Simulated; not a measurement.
**The complex V_B-C_P in BP (F-43m) at charge −2**

How does the lattice of BP (F-43m) respond to V_B-C_P at charge −2, and which states lie at the filling edge? The model is a cell of 54 host atoms with 1 site emptied and C put on another atom's site.

Calculated with an electronic-structure code; plane-wave PAW DFT, r2SCAN; relaxation and single points of a defect supercell at fixed charge in a uniform background.

## Step 1: Set-up

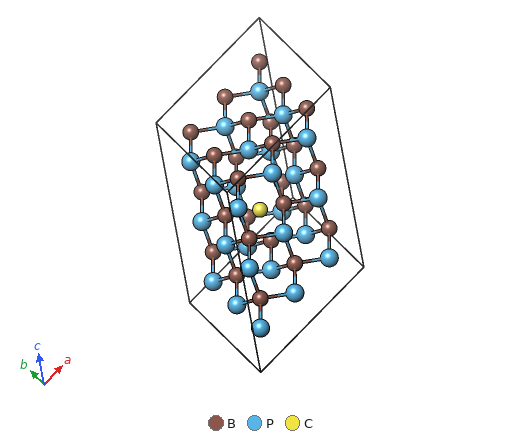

Start, viewed slightly off an axis; boron brown, phosphorus blue, carbon yellow.

The cell holds 53 atoms: 26 B, 26 P and 1 C. Cell: a = 9.623 Å, b = 9.623 Å, c = 9.623 Å, α = 60.0°, β = 60.0°, γ = 60.0°. It derives from BP (space group F-43m). Nearest the centre at fractional (0.625, 0.292, 0.625): C22 at 0.98 Å, P24 at 2.47 Å, P40 at 2.47 Å, P28 at 2.47 Å, B41 at 2.47 Å, B45 at 2.47 Å, B29 at 2.47 Å, B5 at 3.35 Å. The cell carries charge −2.

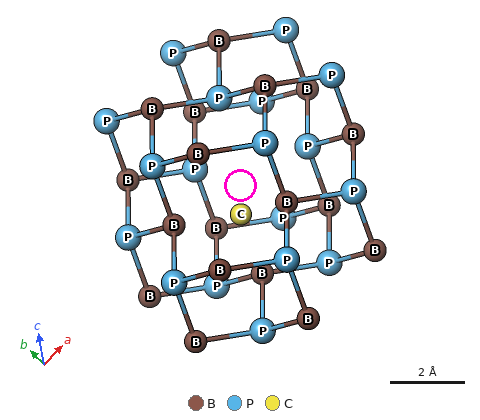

The atoms within 5 Å of the centre. A ring marks the centre wherever it is empty.

Known beforehand: the electronic dielectric constant, 9.31, and the static one, 9.42, computed on the host (DFPT, PBEsol, on the r2SCAN cell), and a cell off the functional's own equilibrium shifts the ionic part.

The cell's shortest repeat is 9.6 Å.

The run is spin-polarised, with the moment locked to 2 μB.

## Step 2: Relaxing the atoms, r2SCAN

Random displacements of about 0.05 Å break the site symmetry at the start, so that the relaxation can reach a distorted minimum if there is one. Forces are taken on a 2×2×2 shifted mesh. The cell holds 2 electrons more than the neutral one, with a uniform background that keeps it neutral on the whole. The moment is locked at 2 μB to get this spin state; other moments, where tried, are runs of their own.

Contents of qm2_M2.relax/input.yaml:

```yaml
crystal:
  lattice:
    - [0.0, 6.80455623, 6.80455623]
    - [6.80455623, 0.0, 6.80455623]
    - [6.80455623, 6.80455623, 0.0]
  atoms:
    - { symbol: B, position: [0.0, 0.0, 0.0] }
    - { symbol: P, position: [0.25, 0.25, 0.25] }
    - { symbol: B, position: [0.0, 0.0, 0.33333333] }
    - { symbol: P, position: [0.25, 0.25, 0.58333333] }
    - { symbol: B, position: [0.0, 0.0, 0.66666667] }
    - { symbol: P, position: [0.25, 0.25, 0.91666667] }
    - { symbol: B, position: [0.0, 0.33333333, 0.0] }
    - { symbol: P, position: [0.25, 0.58333333, 0.25] }
    - { symbol: B, position: [0.0, 0.33333333, 0.33333333] }
    - { symbol: P, position: [0.25, 0.58333333, 0.58333333] }
    - { symbol: B, position: [0.0, 0.33333333, 0.66666667] }
    - { symbol: P, position: [0.25, 0.58333333, 0.91666667] }
    - { symbol: B, position: [0.0, 0.66666667, 0.0] }
    - { symbol: P, position: [0.25, 0.91666667, 0.25] }
    - { symbol: B, position: [0.0, 0.66666667, 0.33333333] }
    - { symbol: P, position: [0.25, 0.91666667, 0.58333333] }
    - { symbol: B, position: [0.0, 0.66666667, 0.66666667] }
    - { symbol: P, position: [0.25, 0.91666667, 0.91666667] }
    - { symbol: B, position: [0.33333333, 0.0, 0.0] }
    - { symbol: P, position: [0.58333333, 0.25, 0.25] }
    - { symbol: B, position: [0.33333333, 0.0, 0.33333333] }
    - { symbol: C, position: [0.58333333, 0.25, 0.58333333] }
    - { symbol: B, position: [0.33333333, 0.0, 0.66666667] }
    - { symbol: P, position: [0.58333333, 0.25, 0.91666667] }
    - { symbol: B, position: [0.33333333, 0.33333333, 0.0] }
    - { symbol: P, position: [0.58333333, 0.58333333, 0.25] }
    - { symbol: B, position: [0.33333333, 0.33333333, 0.33333333] }
    - { symbol: P, position: [0.58333333, 0.58333333, 0.58333333] }
    - { symbol: B, position: [0.33333333, 0.33333333, 0.66666667] }
    - { symbol: P, position: [0.58333333, 0.58333333, 0.91666667] }
    - { symbol: B, position: [0.33333333, 0.66666667, 0.0] }
    - { symbol: P, position: [0.58333333, 0.91666667, 0.25] }
    - { symbol: B, position: [0.33333333, 0.66666667, 0.33333333] }
    - { symbol: P, position: [0.58333333, 0.91666667, 0.58333333] }
    - { symbol: B, position: [0.33333333, 0.66666667, 0.66666667] }
    - { symbol: P, position: [0.58333333, 0.91666667, 0.91666667] }
    - { symbol: B, position: [0.66666667, 0.0, 0.0] }
    - { symbol: P, position: [0.91666667, 0.25, 0.25] }
    - { symbol: B, position: [0.66666667, 0.0, 0.33333333] }
    - { symbol: P, position: [0.91666667, 0.25, 0.58333333] }
    - { symbol: B, position: [0.66666667, 0.0, 0.66666667] }
    - { symbol: P, position: [0.91666667, 0.25, 0.91666667] }
    - { symbol: B, position: [0.66666667, 0.33333333, 0.0] }
    - { symbol: P, position: [0.91666667, 0.58333333, 0.25] }
    - { symbol: B, position: [0.66666667, 0.33333333, 0.33333333] }
    - { symbol: P, position: [0.91666667, 0.58333333, 0.58333333] }
    - { symbol: P, position: [0.91666667, 0.58333333, 0.91666667] }
    - { symbol: B, position: [0.66666667, 0.66666667, 0.0] }
    - { symbol: P, position: [0.91666667, 0.91666667, 0.25] }
    - { symbol: B, position: [0.66666667, 0.66666667, 0.33333333] }
    - { symbol: P, position: [0.91666667, 0.91666667, 0.58333333] }
    - { symbol: B, position: [0.66666667, 0.66666667, 0.66666667] }
    - { symbol: P, position: [0.91666667, 0.91666667, 0.91666667] }
  host:
    repeats: [3, 3, 3]
    atoms:
      - { symbol: B, position: [0.0, 0.0, 0.0] }
      - { symbol: P, position: [0.75, 0.75, 0.75] }
total_charge: -2
basis:
  ecutwfc: 500
  xc_grid: 2
hamiltonian:
  xc: r2scan
  pseudopotentials: { kind: paw, paw: { folder: soft_1 } }
kpoints:
  mp_grid: { grid: [2, 2, 2], shift: [0.5, 0.5, 0.5] }
magnetization:
  spin_polarized: true
  initial_magnetization: 2
  spin_locking: { lock_magnetization: hard }
scf:
  occupations: { method: fixed }
  max_iter: 80
output:
  forces: true
  charged_corrections:
    epsilon: 9.31
    static_epsilon: 9.42
    defect_position: [0.625, 0.291667, 0.625]
relax:
  f_tol: 0.02
  max_steps: 80
  random_displacement: { amplitude: 0.05, seed: 8924 }
checkpoint:
  write: "../qm2_M2.relax.run"
  compress: false
  write_wavefunctions: true
  write_every: 100000
```

Started as:

```bash
$ dft run input.yaml --threads 4 --pin off --max-ram 7536MiB --backend cpu --events-out ev --progress --plain --runs-dir out
```

Numbers of over 12 decimals in the logs are rounded to 6 here.

What it wrote:

```text
[... repeated set-up lines and file paths are left out, and long positions are rounded to six places ...]
Warning: This run holds its total moment fixed (magnetization.spin_locking.lock_magnetization: hard) and mixes its density by anderson or broyden (scf.mixing.algorithm, typed or taken by auto). [...]
Engine: dft, aarch64-unknown-linux-gnu
Pseudopotentials: kind: paw
Pseudopotential: B, paw, valence charge 3, recommended cutoff 500 eV (meta_gga), soft_1/B.paw
Pseudopotential: P, paw, valence charge 5, recommended cutoff 500 eV (meta_gga), soft_1/P.paw
Pseudopotential: C, paw, valence charge 4, recommended cutoff 500 eV (meta_gga), soft_1/C.paw
Functional definition: r2SCAN
  parameter k0 = 0.174
  parameter k1 = 0.065
  parameter a1 = 4.9479
  exchange = r2scan_x(k0 = k0, k1 = k1, a1 = a1)
  correlation = r2scan_c
Crystal: 53 atoms, lattice volume = 630.129 Å³
Basis set: ecut = 500 eV, 16049 PW (Γ), exchange–correlation on 144×144×144 points (8 copies of the dense FFT grid, shifted against one another)
Bands: 161, of which v1, the nominal top of the filled ones, is band 107 counted from 1 (106 counted from 0)
Symmetry: 1 space group operations
k-points: 4 of 8 (time reversal used)
Non-local potential: B, projectors of the file, l = 0: 2, l = 1: 2, l = 2: 1
Non-local potential: P, projectors of the file, l = 0: 2, l = 1: 2, l = 2: 1
Non-local potential: C, projectors of the file, l = 0: 2, l = 1: 2, l = 2: 1
PAW form: soft (Blöchl's): semilocal exchange-correlation on the pseudo side does not see the compensation charge
PAW frozen core: B, regenerated for the run's functional (the file was generated under x = pbe(κ = 0.804, μ = 0.219515), c = pbe(β = 0.066725))
PAW frozen core: P, regenerated for the run's functional (the file was generated under x = pbe(κ = 0.804, μ = 0.219515), c = pbe(β = 0.066725))
PAW frozen core: C, regenerated for the run's functional (the file was generated under x = pbe(κ = 0.804, μ = 0.219515), c = pbe(β = 0.066725))
PAW one-centre angular grid: B, 302 points (default); XC on 223 of its mesh's 2233 points in the sphere
PAW one-centre angular grid: P, 302 points (default); XC on 160 Gauss nodes
PAW one-centre angular grid: C, 302 points (default); XC on 219 of its mesh's 2255 points in the sphere
Initial density: superposition of atomic densities (chi_scale 0.1, normalization cell, long waves kept (reshape's long-wave potential 0.13 eV rms))
Starting moments: Σ|m| = 2 μB on 53 of 53 sites
Initial wavefunctions: pseudopotential atomic-orbital guess
Functional: x = r2scan, c = r2scan; τ floored in thin density (d = 2e-4 eV/Å³)
SCF iter   1: F=—  HF=-24067.059831 eV  |F-HF|=—  |Δ(HF+E_count)|=         —  Δρ=4.13e-2 (↑4.11e-2 ↓4.13e-2)  dr2=4.50e1  dr2_τ=1.38e0  dr2_m=1.66e-1  M=2.000 μB ∫|m|=2.003 μB  β_m=1.20  ethr=3.10e-3  ⟨swp⟩=5.8  Hψ=4682  notcnv=0  defer=386
preconditioner: auto → Resta (q_TF=auto, 2.279 Å⁻¹)  ε∞=4.5  [insulator: Δε(μ)=0.013 eV  Ē_g=11.577 eV  n_scr=136 (ndim 8)  ℏωp=21.6 eV  f_vac=0.000  ε∞_Penn≈4.5]
spin=Collinear: Resta preconditioning applied to the charge; magnetization (m = ρ↑ − ρ↓) channel mixes plain (no charge-response kernel on spin).
SCF iter   2: F=—  HF=-24061.836130 eV  |F-HF|=—  |Δ(HF+E_count)|=    5.22e0  Δρ=2.86e-2 (↑2.83e-2 ↓2.86e-2)  dr2=2.04e1  dr2_τ=4.70e-2  dr2_m=3.69e-2  M=2.000 μB ∫|m|=2.091 μB  β_m=1.20  ethr=3.10e-3  ⟨swp⟩=2.5  Hψ=2042  notcnv=0  defer=398  κ⁻¹=1.0e0(r=1)
SCF iter   3: F=—  HF=-24058.989646 eV  |F-HF|=—  |Δ(HF+E_count)|=    2.85e0  Δρ=1.09e-2 (↑1.09e-2 ↓1.09e-2)  dr2=2.62e0  dr2_τ=9.29e-2  dr2_m=3.21e-2  M=2.000 μB ∫|m|=2.198 μB  β_m=1.20  ethr=3.10e-3  ⟨swp⟩=2.6  Hψ=1846  notcnv=0  defer=403  κ⁻¹=9.1e-2(r=2)
SCF iter   4: F=—  HF=-24058.914279 eV  |F-HF|=—  |Δ(HF+E_count)|=   7.54e-2  Δρ=5.26e-3 (↑5.23e-3 ↓5.26e-3)  dr2=7.00e-1  dr2_τ=2.54e-3  dr2_m=1.00e-3  M=2.000 μB ∫|m|=2.190 μB  β_m=1.20  ethr=1.22e-3  ⟨swp⟩=2.9  Hψ=1971  notcnv=0  defer=413  κ⁻¹=1.5e-2(r=3)
SCF iter   5: F=—  HF=-24058.893881 eV  |F-HF|=—  |Δ(HF+E_count)|=   2.04e-2  Δρ=1.92e-3 (↑1.90e-3 ↓1.92e-3)  dr2=9.61e-2  dr2_τ=3.73e-4  dr2_m=8.72e-4  M=2.000 μB ∫|m|=2.149 μB  β_m=1.20  ethr=3.27e-4  ⟨swp⟩=2.0  Hψ=1578  notcnv=0  defer=416  κ⁻¹=3.9e-3(r=4)
SCF iter   6: F=—  HF=-24058.903604 eV  |F-HF|=—  |Δ(HF+E_count)|=   9.72e-3  Δρ=7.83e-4 (↑7.44e-4 ↓7.83e-4)  dr2=9.19e-3  dr2_τ=2.02e-4  dr2_m=1.97e-4  M=2.000 μB ∫|m|=2.148 μB  β_m=1.20  ethr=4.49e-5  ⟨swp⟩=2.4  Hψ=1702  notcnv=0  defer=416  κ⁻¹=2.9e-4(r=5)
SCF iter   7: F=—  HF=-24058.907312 eV  |F-HF|=—  |Δ(HF+E_count)|=   3.71e-3  Δρ=4.19e-4 (↑4.18e-4 ↓4.19e-4)  dr2=2.10e-3  dr2_τ=6.26e-5  dr2_m=2.35e-5  M=2.000 μB ∫|m|=2.152 μB  β_m=1.20  ethr=4.29e-6  ⟨swp⟩=2.8  Hψ=1934  notcnv=0  defer=416  κ⁻¹=4.9e-5(r=6)
SCF iter   8: F=—  HF=-24058.908550 eV  |F-HF|=—  |Δ(HF+E_count)|=   1.24e-3  Δρ=2.11e-4 (↑2.05e-4 ↓2.11e-4)  dr2=5.53e-4  dr2_τ=1.27e-5  dr2_m=4.54e-6  M=2.000 μB ∫|m|=2.153 μB  β_m=1.20  ethr=9.81e-7  ⟨swp⟩=2.0  Hψ=1617  notcnv=0  defer=416  κ⁻¹=1.3e-5(r=7)
SCF iter   9: F=—  HF=-24058.908919 eV  |F-HF|=—  |Δ(HF+E_count)|=   3.69e-4  Δρ=5.92e-5 (↑5.92e-5 ↓5.39e-5)  dr2=5.46e-5  dr2_τ=4.07e-7  dr2_m=1.56e-6  M=2.000 μB ∫|m|=2.152 μB  β_m=1.20  ethr=2.59e-7  ⟨swp⟩=2.0  Hψ=1571  notcnv=0  defer=416  κ⁻¹=2.6e-6(r=8)
SCF iter  10: F=—  HF=-24058.908949 eV  |F-HF|=—  |Δ(HF+E_count)|=   3.06e-5  Δρ=1.70e-5 (↑1.70e-5 ↓1.62e-5)  dr2=5.43e-6  dr2_τ=1.47e-7  dr2_m=3.47e-7  M=2.000 μB ∫|m|=2.152 μB  β_m=1.20  ethr=4.67e-9  ⟨swp⟩=5.0  Hψ=3909  notcnv=0  κ⁻¹=7.1e-7(r=8)
SCF iter  11: F=-24058.908947 eV  HF=-24058.908949 eV  |F-HF|=2.25e-6  |Δ(HF+E_count)|=   2.53e-8  Δρ=9.85e-6 (↑8.65e-6 ↓9.85e-6)  dr2=2.35e-6  dr2_τ=8.78e-8  dr2_m=5.01e-8  M=2.000 μB ∫|m|=2.152 μB  ethr=2.54e-9  ⟨swp⟩=4.1  Hψ=3030  notcnv=0
SCF 1 converged in 11 iterations: F = -24058.908947 eV  dr2 = 2.35e-6
  greatest PAW one-centre occupation: 0.792 electrons in one spin orbital (limit 2), on the P atom at site 39 (counted from 0), in its partial waves of l = 0
relax step   1: F+E_penalty+E_count = -24058.90894698 eV  Δ(F+E_penalty+E_count) = +0.000e0 eV  max|allowed force component| = 2.615e0 eV/Å  Δτ_max = 0.0000 Å  (11 SCF iters, dr2 threshold 1.00e-5 eV, accepted)
[... the SCF cycles and remarks between the steps are left out from here to the last step ...]
relax step   2: F+E_penalty+E_count = -24060.97695142 eV  Δ(F+E_penalty+E_count) = -2.068e0 eV  max|allowed force component| = 1.585e0 eV/Å  Δτ_max = 0.1949 Å  (7 SCF iters, dr2 threshold 1.00e-4 eV, accepted)
[...]
SCF iter   3: F=—  HF=-24061.924367 eV  |F-HF|=—  |Δ(HF+E_count)|=   5.16e-6  Δρ=7.94e-5 (↑2.69e-5 ↓7.94e-5)  dr2=1.28e-4  dr2_τ=2.69e-7  dr2_m=5.79e-6  M=2.000 μB ∫|m|=2.225 μB  β_m=1.20  ethr=3.35e-8  ⟨swp⟩=2.5  Hψ=1598  notcnv=0  defer=412  κ⁻¹=2.7e-1(r=2)
SCF iter   4: F=—  HF=-24061.924358 eV  |F-HF|=—  |Δ(HF+E_count)|=   9.21e-6  Δρ=2.28e-5 (↑1.25e-5 ↓2.28e-5)  dr2=8.69e-6  dr2_τ=7.71e-8  dr2_m=1.07e-6  M=2.000 μB ∫|m|=2.225 μB  β_m=1.20  ethr=3.35e-8  ⟨swp⟩=3.8  Hψ=2175  notcnv=0  defer=413  κ⁻¹=1.1e-3(r=3)
SCF iter   5: F=—  HF=-24061.924360 eV  |F-HF|=—  |Δ(HF+E_count)|=   2.73e-6  Δρ=1.20e-5 (↑8.46e-6 ↓1.20e-5)  dr2=3.14e-6  dr2_τ=1.82e-8  dr2_m=2.01e-7  M=2.000 μB ∫|m|=2.225 μB  β_m=1.20  ethr=4.06e-9  ⟨swp⟩=3.0  Hψ=1760  notcnv=0  defer=413  κ⁻¹=9.1e-4(r=4)
SCF iter   6: F=—  HF=-24061.924361 eV  |F-HF|=—  |Δ(HF+E_count)|=   1.28e-7  Δρ=3.36e-6 (↑2.32e-6 ↓3.36e-6)  dr2=1.68e-7  dr2_τ=9.18e-10  dr2_m=8.15e-9  M=2.000 μB ∫|m|=2.225 μB  β_m=1.20  ethr=1.47e-9  ⟨swp⟩=3.2  Hψ=1899  notcnv=0  defer=413  κ⁻¹=1.3e-4(r=5)
SCF iter   7: F=—  HF=-24061.924361 eV  |F-HF|=—  |Δ(HF+E_count)|=   6.88e-8  Δρ=1.95e-6 (↑1.15e-6 ↓1.95e-6)  dr2=6.05e-8  dr2_τ=2.54e-10  dr2_m=3.79e-9  M=2.000 μB ∫|m|=2.225 μB  β_m=1.20  ethr=4.67e-11  ⟨swp⟩=5.0  Hψ=3408  notcnv=0  κ⁻¹=6.0e-5(r=6)
SCF iter   8: F=-24061.924361 eV  HF=-24061.924361 eV  |F-HF|=1.86e-10  |Δ(HF+E_count)|=   2.88e-8  Δρ=7.84e-7 (↑5.05e-7 ↓7.84e-7)  dr2=1.13e-8  dr2_τ=8.02e-11  dr2_m=7.60e-10  M=2.000 μB ∫|m|=2.225 μB  ethr=2.83e-11  ⟨swp⟩=5.0  Hψ=3450  notcnv=0
SCF 10 converged in 8 iterations: F = -24061.924361 eV  dr2 = 1.13e-8
relax step  10: F+E_penalty+E_count = -24061.92436072 eV  Δ(F+E_penalty+E_count) = -7.801e-6 eV  max|allowed force component| = 2.402e-3 eV/Å  Δτ_max = 0.0010 Å  (8 SCF iters, accepted)
NSCF: frozen V_eff on 4 k-points
the band table was solved once a step of the walk had ended and its energy, with any forces and stress, was formed, with the checks that follow a solve (8052 applications of the Hamiltonian). They found nothing against the state; [...]
iter 1 solved again at ethr=5.30e-12 eV; its pass at ethr=3.10e-3 eV (dr2=1.13e-8 eV) is discarded
SCF iter   1: F=—  HF=-24061.924361 eV  |F-HF|=—  |Δ(HF+E_count)|=         —  Δρ=7.84e-7 (↑5.06e-7 ↓7.84e-7)  dr2=1.13e-8  dr2_τ=8.02e-11  dr2_m=7.63e-10  M=2.000 μB ∫|m|=2.225 μB  β_m=1.20  ethr=5.30e-12  ⟨swp⟩=1.0  Hψ=3600  notcnv=0
SCF iter   2: F=-24061.924361 eV  HF=-24061.924361 eV  |F-HF|=5.61e-9  |Δ(HF+E_count)|=   4.44e-9  Δρ=8.00e-7 (↑4.07e-7 ↓8.00e-7)  dr2=1.57e-8  dr2_τ=3.01e-11  dr2_m=4.07e-10  M=2.000 μB ∫|m|=2.225 μB  ethr=5.29e-12  ⟨swp⟩=4.0  Hψ=2870  notcnv=0
SCF 11 converged in 2 iterations: F = -24061.924361 eV  dr2 = 1.57e-8
NSCF: frozen V_eff on 4 k-points
the band table was solved once a step of the walk had ended and its energy, with any forces and stress, was formed, with the checks that follow a solve (4890 applications of the Hamiltonian). They found nothing against the state; [...]
SCF converged after 2 iterations
Stability not checked: this state was not tested for a lower state beside it, because the mixer in use, unlike msr1, does not test its closes by its own steps (another_mixer; see scf.mixing.algorithm and scf.lower_state_search)
Magnetization: 2.0000 μB (108.0000 up, 106.0000 down)
Absolute magnetization: 2.2263 μB (∫|ρ↑−ρ↓|, with the PAW one-centre terms)
Spin contamination: 0.0184 ħ² per cell (⟨S²⟩ above its minimum at these occupations)
Per-site moments (μB) at R_I (Å): [(-0.000412198, 0.811796), (0.017543, 0.805629), (-0.00109057, 0.808506), [... 50 left out ...]
Free energy (F): -24061.924361 eV
Harris-Foulkes:  -24061.924361 eV  (|F-HF|=5.61e-9)
Internal energy: -24061.924361 eV  (E = F + TS)
E sigma→0 (E₀):  -24061.924361 eV
Fermi energy:    10.033011 (↑ 9.639275, ↓ 10.033011) eV
--- Per-component energies (eV) ---
  E_band       = 453.661181
  E_kinetic    = 3237.310037
  E_local      = -1800.167789  (includes V_loc(G=0)·N_el)
  E_nonlocal   = 1040.384880
  E_hartree    = 516.564328
  E_xc         = -2698.200365
  E_vxc        = -2915.685504  (∫ρ·V_xc dr)
  E_paw        = -16888.636189  (= ΣΔE_a)
  E_vpaw       = -274.458088  (= ΣTr[D̂ρ^β])
  E_aug_tail   = 0.000008  (compensation charges beyond the density's cutoff)
  E_vtau       = 133.149002  (kinetic-family band-sum trace: ∫τ·v_τ [+ j·A + Jᵃ·Aᵃ] dr)
  E_ewald      = -7466.313101
  E_core_change = -2.866170  (= ΣΔE_core)
  E_smearing   = -0.000000  (= −TS)
  E_closure    = 0.000000  (closes the sum)
  E_deformation_potential = -31.677941  (in the stress; not in F)
  Σ components = -24061.924361   (vs F -24061.924361, Δ=0.00e0)
--- Forces (eV/Å), atoms counted from 1 ---
  atom   1  B     -0.00010224     0.00004083    -0.00058927
  atom   2  P      0.00062225     0.00177333    -0.00053786
  [... 2 atoms left out ...]
  atom   5  B      0.00057781    -0.00023641     0.00051216
  [... 16 atoms left out ...]
  atom  22  C      0.00065241     0.00066079     0.00137525
  [... 1 atom left out ...]
  atom  24  P     -0.00142709     0.00155501    -0.00136047
  [... 3 atoms left out ...]
  atom  28  P     -0.00069468    -0.00069926    -0.00016905
  atom  29  B      0.00241507    -0.00152375    -0.00243824
  [... 7 atoms left out ...]
  atom  37  B      0.00097447    -0.00142865     0.00060399
  [... 2 atoms left out ...]
  atom  40  P     -0.00015989     0.00019958    -0.00169821
  atom  41  B     -0.00124772     0.00140701    -0.00194977
  [... 3 atoms left out ...]
  atom  45  B      0.00015362    -0.00094107     0.00119315
  [... 5 atoms left out ...]
  atom  51  P     -0.00032922    -0.00083960    -0.00064707
  [... 2 atoms left out ...]
  max |Σ_I F_I| component: 4.82e-3 eV/Å
--- Charged-cell corrections in eV (Makov–Payne, q = -2.000 e, ε = 9.420) ---
  F (periodic)     = -24061.924361  (uncorrected; the corrections below are reported, never added to it)
  E_corr1          = +1.029977  (monopole, q²α_M/2εL)
  F Makov-Payne    = -24060.894384  (F + E_corr1; no measured alignment; for a localised charge, not one spread in a band: unchecked)
  no potential alignment in this run, which stands beside a crystal: run the host's input off dft write-host-input, and read the two finished runs by dft place-levels (neither reads a slab, a wire or a sheet, whose cell leaves a vacuum)
--- Band table (eV; the first three rows and the last of 8) ---
  k-point 0 ↑: bands = ["-7.2598", "-6.2326", "-5.6280", "-5.5867", [... 153 left out ...] "15.2802", "15.2872", "15.5894", "15.5914"]
  k-point 1 ↑: bands = ["-6.9276", "-6.5767", "-6.2268", "-5.8922", [... 153 left out ...] "15.2275", "15.3109", "15.3571", "15.4802"]
  [... further k-points left out ...]
--- Relaxed structure (10 steps of the walk, 10 accepted, 0 SCFs on fresh bases) ---
  F+E_penalty+E_count = -24061.92436072 eV   max|allowed force component| = 2.402e-3 eV/Å
  atoms:
    - { symbol: B, position: [0.000554, 0.000693, -0.000518] }
    - { symbol: P, position: [0.249780, 0.250747, 0.248665] }
    [... 2 atoms left out ...]
    - { symbol: B, position: [-0.000607, 0.004135, 0.664941] }
    [... 16 atoms left out ...]
    - { symbol: C, position: [0.566724, 0.232679, 0.565942] }
    [... 1 atom left out ...]
    - { symbol: P, position: [0.585548, 0.251786, 0.914130] }
    [... 3 atoms left out ...]
    - { symbol: P, position: [0.587360, 0.580470, 0.584013] }
    - { symbol: B, position: [0.362639, 0.320347, 0.653740] }
    [... 7 atoms left out ...]
    - { symbol: B, position: [0.665539, 0.003136, 1.7096201446908932e-5] }
    [... 2 atoms left out ...]
    - { symbol: P, position: [0.914547, 0.253425, 0.583841] }
    - { symbol: B, position: [0.654405, 0.028571, 0.653736] }
    [... 3 atoms left out ...]
    - { symbol: B, position: [0.654479, 0.320406, 0.361973] }
    [... 5 atoms left out ...]
    - { symbol: P, position: [0.912251, 0.923162, 0.582746] }
    [... 2 atoms left out ...]
```

The job ended after 8.4 min (4 threads of Arm Neoverse V2, shared host; peak memory 3.5 GiB).

(Part 1 of 2 ends here.)

[Logs are printed without paths, hosts, clocks, repeated set-up lines and the standing remarks that a program may print on its own settings, such as how far it seeks lower states.]

[Hosts, paths, dates, database ids (printed as entryN), source tags and the programs' standing remarks are cut or masked in the printed files.]

[A defect's name tells the site on which it was built; relaxed atoms can leave that site.]

[For some hosts the program warned that the k-mesh of the response run may be too coarse for force constants and the static dielectric constant; such warnings are not shown here.]
